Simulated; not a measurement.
# A failed many-body run on AlN (F-43m)

Aim: the G0W0 gap of AlN (F-43m). The first input has a fault.

Main program and level: unnamed code; G0W0 on PBE, plane waves, PAW; PAW set soft_1.

## 1. The structure

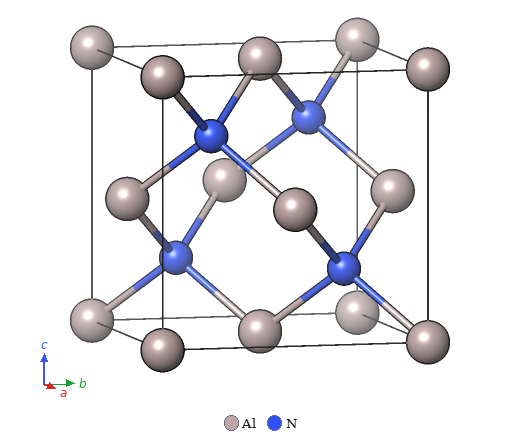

The starting structure, seen slightly off an axis (aluminium light grey, nitrogen blue). This picture shows the conventional cell, with its axes. Bonds to atoms that aren't drawn are left out. Some periodic images of atoms are drawn too.

The cell and positions are those that the Materials Project relaxed with its own functionals (PBE, PBE+U or r2SCAN), kept fixed. This is not the form that AlN usually takes at ambient conditions.

## 2. First try

input.yaml reads:

```yaml
crystal:
  lattice:
    - [0.0, 2.1839935596, 2.1839935596]
    - [2.1839935596, 0.0, 2.1839935596]
    - [2.1839935596, 2.1839935596, 0.0]
  atoms:
    - { symbol: Al, position: [0.0, 0.0, 0.0] }
    - { symbol: "N", position: [0.75, 0.75, 0.75] }
kpoints:
  mp_grid: { grid: [6, 6, 6] }
hamiltonian:
  xc: pbe
  pseudopotentials: { kind: paw, paw: { folder: soft_1 } }
scf:
  occupations: { method: fixed }
gw:
  n_empty_bands: 4
  ecut_chi: 40
  qp_bands: [v2, c2]
  qp_kpoints: band_edges
  screening: { model: contour_deformation }
```

Started as:

```bash
> dft run input.yaml --threads 3 --pin off --max-ram 92160MiB --backend cuda --events-out ev --progress --plain --runs-dir out --devices 1 --max-vram 13GiB
```

Numbers of over 12 decimals in the logs are rounded to 6 here.

What it wrote:

```text
GPUs: using 1 of 1 available (devices: 1).
Engine: dft, x86_64-unknown-linux-gnu
Pseudopotentials: kind: paw
Pseudopotential: Al, paw, valence charge 3, recommended cutoff 420 eV (normal), soft_1/Al.paw
Pseudopotential: N, paw, valence charge 5, recommended cutoff 420 eV (normal), soft_1/N.paw
Functional definition: PBE
  parameter kappa = 0.804
  parameter beta = 0.066725
  exchange = pbe_x(kappa = kappa, mu = beta*pi^2/3)
  correlation = pbe_c(beta = beta)
device memory: the entry about to start is reckoned to put 0.4 GiB on a device that reports 58.6 GiB free (of which the cap on the GPU budget leaves the run 13.0 GiB)
GPU FFT provider: cuFFT
GPU libraries: cuBLAS 13.8.2, cuFFT 12.4.0, cuSOLVER 12.3.4
Crystal: 2 atoms, lattice volume = 20.835 Å³
Basis set: ecut = 420 eV, 411 PW (Γ)
Bands: 8, of which v1, the nominal top of the filled ones, is band 4 counted from 1 (3 counted from 0)
Symmetry: 24 space group operations
Space group: F-43m (ITA 216), of the structure as read, at distance tolerance 2.8e-5 Å
k-points: 16 of 216 (time reversal used)
Non-local potential: Al, projectors of the file, l = 0: 2, l = 1: 2, l = 2: 1
Non-local potential: N, projectors of the file, l = 0: 2, l = 1: 2, l = 2: 1
PAW form: soft (Blöchl's): semilocal exchange-correlation on the pseudo side does not see the compensation charge
PAW one-centre angular grid: Al, 110 points (default); XC on 64 Gauss nodes
PAW one-centre angular grid: N, 110 points (default); XC on 64 Gauss nodes
Initial density: superposition of atomic densities (chi_scale 0.1, normalization cell, long waves kept (reshape's long-wave potential 0.00 eV rms))
Initial wavefunctions: pseudopotential atomic-orbital guess
GPU buffer pool allocated for 13824 grid points (all kernels)
GPU transforms: local potential and band sums: pruned to the plane-wave sphere, on 24×24×24
Functional: x = pbe(κ = 0.804, μ = 0.219515), c = pbe(β = 0.066725)
SCF iter   1: F=—  HF=-925.658789 eV  |F-HF|=—  |Δ(HF+E_count)|=         —  Δρ=1.39e-1  dr2=4.93e0  ethr=3.10e-3  ⟨swp⟩=4.2  Hψ=839  notcnv=0  defer=4
preconditioner: auto → none  [insulator: Δε(μ)=5.460 eV  Ē_g=16.570 eV  n_scr=0 (ndim 8)  ℏωp=23.0 eV  f_vac=0.000  ε∞_Penn≈2.9]
SCF iter   2: F=—  HF=-924.424811 eV  |F-HF|=—  |Δ(HF+E_count)|=    1.23e0  Δρ=7.73e-2  dr2=7.44e-1  ethr=3.10e-3  ⟨swp⟩=2.7  Hψ=400  notcnv=0  defer=20
SCF iter   3: F=—  HF=-924.214508 eV  |F-HF|=—  |Δ(HF+E_count)|=   2.10e-1  Δρ=2.34e-2  dr2=5.69e-2  ethr=3.10e-3  ⟨swp⟩=2.6  Hψ=345  notcnv=0  defer=28
SCF iter   4: F=—  HF=-924.207733 eV  |F-HF|=—  |Δ(HF+E_count)|=   6.78e-3  Δρ=1.45e-3  dr2=2.17e-4  ethr=7.12e-4  ⟨swp⟩=2.0  Hψ=162  notcnv=0  defer=30
SCF iter   5: F=—  HF=-924.207665 eV  |F-HF|=—  |Δ(HF+E_count)|=   6.75e-5  Δρ=4.29e-4  dr2=1.02e-5  ethr=2.72e-6  ⟨swp⟩=2.7  Hψ=210  notcnv=0  defer=30
SCF iter   6: F=—  HF=-924.207667 eV  |F-HF|=—  |Δ(HF+E_count)|=   1.61e-6  Δρ=3.58e-5  dr2=1.60e-7  ethr=1.27e-7  ⟨swp⟩=2.1  Hψ=189  notcnv=0
SCF iter   7: F=-924.207667 eV  HF=-924.207667 eV  |F-HF|=3.73e-9  |Δ(HF+E_count)|=   5.43e-8  Δρ=4.88e-6  dr2=3.02e-9  ethr=1.25e-9  ⟨swp⟩=3.9  Hψ=575  notcnv=0
SCF 1 converged in 7 iterations: F = -924.207667 eV  dr2 = 3.02e-9
[...]
device memory: the entry about to start is reckoned to put 0.4 GiB on a device that reports 57.2 GiB free (of which the cap on the GPU budget leaves the run 13.0 GiB)
NSCF: frozen V_eff on 16 k-points, pencils in batches of 32, up to order 32
[...]
device memory: the entry about to start is reckoned to put 0.3 GiB on a device that reports 57.0 GiB free (of which the cap on the GPU budget leaves the run 13.0 GiB)
NSCF: frozen V_eff on 16 k-points, pencils in batches of 32, up to order 52
G₀W₀ screening: q 1/16
[... further progress lines ...]
device memory: the entry about to start is reckoned to put 0.3 GiB on a device that reports 56.4 GiB free (of which the cap on the GPU budget leaves the run 13.0 GiB)
NSCF: frozen V_eff on 1 k-points
device memory: the entry about to start is reckoned to put 0.3 GiB on a device that reports 56.1 GiB free (of which the cap on the GPU budget leaves the run 13.0 GiB)
NSCF: frozen V_eff on 1 k-points
SCF converged after 7 iterations
Free energy (F): -924.207667 eV
Harris-Foulkes:  -924.207667 eV  (|F-HF|=3.73e-9)
Internal energy: -924.207667 eV  (E = F + TS)
E sigma→0 (E₀):  -924.207667 eV
Fermi energy:    6.965493 eV
--- Per-component energies (eV) ---
  E_band       = 15.356268
  E_kinetic    = 156.741246
  E_local      = -209.142472  (includes V_loc(G=0)·N_el)
  E_nonlocal   = 44.656391
  E_hartree    = 77.121741
  E_xc         = -99.069739
  E_vxc        = -107.006535  (∫ρ·V_xc dr)
  E_paw        = -597.912116  (= ΣΔE_a)
  E_vpaw       = -24.136877  (= ΣTr[D̂ρ^β])
  E_aug_tail   = 0.000837  (compensation charges beyond the density's cutoff)
  E_ewald      = -296.603555
  E_smearing   = -0.000000  (= −TS)
  E_closure    = 0.000000  (closes the sum)
  Σ components = -924.207667   (vs F -924.207667, Δ=0.00e0)
--- Band table (eV; the first three rows and the last of 16) ---
  k-point 0: bands = ["-7.9981", "6.9655", "6.9655", "6.9655", "11.1514", "19.5431", "19.5431", "19.5431"]
  k-point 1: bands = ["-7.6016", "5.1152", "6.8345", "6.8345", "12.5774", "18.6294", "19.7025", "19.7025"]
  k-point 2: bands = ["-6.6187", "2.4255", "6.5971", "6.5971", "13.9750", "17.3721", "18.6938", "18.6938"]
  k-point 15: bands = ["-5.2817", "2.6615", "4.1949", "4.4753", "12.2125", "17.2783", "19.9470", "19.9915"]
--- G₀W₀: contour deformation, 5 samples at zero and on the imaginary axis and 3 off it, 216 q-points, 4 empty bands' worth ---
  eigenvalues of the whole cell's RPA ε∞ on this k-mesh (on a slab, of 1 + 4πα/V) = 4.3992, 4.3992, 4.3992; static W/v taken at q = 0 is 0.227314
  bands read: the sum over 8 bands ends inside a degenerate multiplet in 3 slots, whose members it reads at an even weight; the widest, k=4: bands 8 to 9 (counted from 1) at 1/2 each
  gw.qp_kpoints: band_edges: 9 of 16 stored k-points solved, in 1 pass; an edge of the gap read off the rows below is read off those points alone
    valence top: of the k-points left out ik 4 came nearest to being solved in a further pass, in band 3 (counted from 1, as in the quasiparticle table): it holds the edge there only if its correction is more favourable than any solved in that band by at least 0.515 eV; those differ by 0.438 eV
    conduction bottom: of the k-points left out ik 15 came nearest to being solved in a further pass, in band 5 (counted from 1, as in the quasiparticle table): it holds the edge there only if its correction is more favourable than any solved in that band by at least 1.924 eV; those differ by 0.644 eV
  `?` marks the rows in doubt; gw_qp.tsv's column doubts and the gw_qp event give each row's grounds
    ik  band        ε_KS         Σx   Σc(E_QP)       V_xc       Z   E_QP_lin       E_QP  E_QP is
     0     3      6.9655   -21.7299     4.1234   -17.6767  0.7912     7.0356     7.0357  root
     0     4      6.9655   -21.7299     4.1234   -17.6767  0.7912     7.0356     7.0357  root
     0     5     11.1514    -9.8106    -3.0240   -14.4660  0.8309    12.8059    12.7828  root
     0     6     19.5431    -6.5416    -3.1886   -12.7903  0.8495    22.7395    22.6032  root ?
     1     3      6.8345   -21.7241     4.1476   -17.6174  0.7902     6.8754     6.8754  root
     1     4      6.8345   -21.7241     4.1476   -17.6174  0.7902     6.8754     6.8754  root
     1     5     12.5774   -10.1092    -3.0550   -15.0503  0.8224    14.4994    14.4635  root
     1     6     18.6294    -6.9105    -3.4187   -13.1362  0.8252    21.5102    21.4364  root
     2     3      6.5971   -21.7382     4.1983   -17.5330  0.7883     6.5902     6.5902  root
     2     4      6.5971   -21.7382     4.1983   -17.5330  0.7883     6.5902     6.5902  root
     2     5     13.9750    -8.6910    -3.3296   -14.0827  0.8261    16.0871    16.0371  root
     2     6     17.3721    -7.4617    -4.0114   -13.8471  0.7856    19.8421    19.7461  root
     3     3      6.4887   -21.7525     4.2220   -17.5043  0.7874     6.4625     6.4625  root
     3     4      6.4887   -21.7525     4.2220   -17.5043  0.7874     6.4625     6.4625  root
     3     5     14.3475    -7.9143    -3.2507   -13.2673  0.8395    16.4971    16.4498  root
     3     6     16.8287    -7.5444    -4.3422   -14.0699  0.7679    19.1428    19.0120  root ?
[...]
10     6     16.6026    -6.6859    -3.0653   -12.2505  0.8452    19.1743    19.1017  root
    12     3      5.1996   -21.2109     4.3963   -16.5476  0.7766     4.9316     4.9325  root
    12     4      5.1996   -21.2109     4.3963   -16.5476  0.7766     4.9316     4.9325  root
    12     5     10.2882    -5.8665    -2.8282   -10.1533  0.8424    11.7635    11.7468  root
    12     6     15.5843    -6.0620    -2.8638   -11.3011  0.8597    18.0143    17.9596  root
```

Run time: 9.9 s. Hardware: 1 × NVIDIA H100 80GB HBM3 (shared by 6 runs) with 3 threads of AMD EPYC 7R13 (Zen 3), shared host; peak memory 0.94 GiB.

In the SCF lines HF is the Harris–Foulkes energy and dr2 the Hartree energy of the density residual, in eV; the loop may stop once dr2 is under the threshold and the program's other checks hold. Hψ counts applications of the Hamiltonian.

**What went wrong?**

The run ended normally, though the input holds a fault or crude settings.

The fault: four empty bands in G0W0. The sums over empty states are cut off almost at the gap, so screening and correlation are far from complete.

It printed a gap of 4.71 eV, which is an artefact of the settings.

## 3. A better input

Now the one-shot GW correction: screening in the RPA, then the self-energy of the levels asked for. This step takes PAW set soft_1 files.

input.yaml, as its differences from that of step 2:

```diff
@@ -16,4 +16,4 @@
 gw:
-  n_empty_bands: 4
-  ecut_chi: 40
+  n_empty_bands: 62
+  ecut_chi: 120
   qp_bands: [v2, c2]
```

What it wrote:

```text
GPUs: using 1 of 1 available (devices: 1).
[...]
GPU FFT provider: cuFFT
GPU libraries: cuBLAS 13.8.2, cuFFT 12.4.0, cuSOLVER 12.3.4
Crystal: 2 atoms, lattice volume = 20.835 Å³
Basis set: ecut = 420 eV, 411 PW (Γ)
Bands: 8, of which v1, the nominal top of the filled ones, is band 4 counted from 1 (3 counted from 0)
[... 1 set-up line as in the run before ...]
[...]
k-points: 16 of 216 (time reversal used)
[...]
GPU buffer pool allocated for 13824 grid points (all kernels)
[...]
SCF iter   1: F=—  HF=-925.658789 eV  |F-HF|=—  |Δ(HF+E_count)|=         —  Δρ=1.39e-1  dr2=4.93e0  ethr=3.10e-3  ⟨swp⟩=4.2  Hψ=839  notcnv=0  defer=4
[...]
SCF iter   7: F=-924.207667 eV  HF=-924.207667 eV  |F-HF|=3.73e-9  |Δ(HF+E_count)|=   5.43e-8  Δρ=4.88e-6  dr2=3.02e-9  ethr=1.25e-9  ⟨swp⟩=3.9  Hψ=575  notcnv=0
SCF 1 converged in 7 iterations: F = -924.207667 eV  dr2 = 3.02e-9
[...]
0     3      6.9655   -21.7299     3.2496   -17.6767  0.7796     6.1555     6.1619  root
     0     4      6.9655   -21.7299     3.2496   -17.6767  0.7796     6.1555     6.1619  root
     0     5     11.1514    -9.8106    -3.8722   -14.4660  0.8142    11.9389    11.9346  root
     0     6     19.5431    -6.5416    -5.2268   -12.7903  0.8051    20.5746    20.5650  root
     1     3      6.8345   -21.7241     3.2848   -17.6174  0.7789     6.0059     6.0126  root
     1     4      6.8345   -21.7241     3.2848   -17.6174  0.7789     6.0059     6.0126  root
     1     5     12.5774   -10.1092    -4.0555   -15.0503  0.8053    13.4694    13.4630  root
     1     6     18.6294    -6.9105    -5.2215   -13.1362  0.7964    19.6450    19.6336  root
[...]
12     3      5.1996   -21.2109     3.6389   -16.5476  0.7700     4.1617     4.1752  root
    12     4      5.1996   -21.2109     3.6389   -16.5476  0.7700     4.1617     4.1752  root
    12     5     10.2882    -5.8665    -3.8334   -10.1533  0.8306    10.7430    10.7416  root
    12     6     15.5843    -6.0620    -4.4641   -11.3011  0.8318    16.3643    16.3593  root
[key lines of the parts left out:]
SCF converged after 7 iterations
Free energy (F): -924.207667 eV
Fermi energy:    6.965493 eV
```

The job ended after 13 s (1 × NVIDIA H100 80GB HBM3 (shared by 6 runs) with 3 threads; peak memory 0.97 GiB; 5.7 s of CPU time).

Numbers from this step:

```
bands summed                                 : 66
RPA ε∞ on this mesh (eigenvalues)            : 4.407, 4.407, 4.407
plane waves in the screening matrix          : 59
q-points in the mesh                         : 216
G0W0 gap on the mesh                         : 4.580 eV
k of the valence top                         : 0, 0, 0
k of the conduction bottom                   : 0, -0.5, -0.5
starting gap on the mesh                     : 3.323 eV
Z at the valence top                         : 0.7796
Z at the conduction bottom                   : 0.8306
least direct G0W0 gap on the computed points : 5.773 eV
```

The gap on the mesh goes from 3.32 eV to 4.58 eV, a correction of +1.26 eV. Between the two edge states, bare exchange in place of the xc potential would open the gap by 8.34 eV, and correlation takes back 7.08 eV.

## 4. What came out

```yaml
first_try: converged after 9.9 s
better_run: G0W0 gap on the mesh 4.58 eV (6×6×6 mesh, 62 empty bands, screening to 120 eV, PAW set soft_1 files)
```

In words: The second run differs in: empty bands and screening cutoff (eV). Bands and cutoff are finite, so the gap is not at the basis limit. The miss can reach some tenths of an eV and take either sign; the mesh is an error of its own.

[Paths, hosts, dates, memory and timing lines, banners, echoed tables and standing remarks are left out of the program output.]

[Logs are printed without paths, hosts, clocks, repeated set-up lines and the standing remarks that a program may print on its own settings, such as how far it seeks lower states.]

[Runs of the session that timed out or met a known fault of the program may be left out.]

[Cells called generated may have been cut or substituted from an entry of the Crystallography Open Database or the Materials Project.]

[Hosts, paths, dates, database ids (printed as entryN), source tags and the programs' standing remarks are cut or masked in the printed files.]
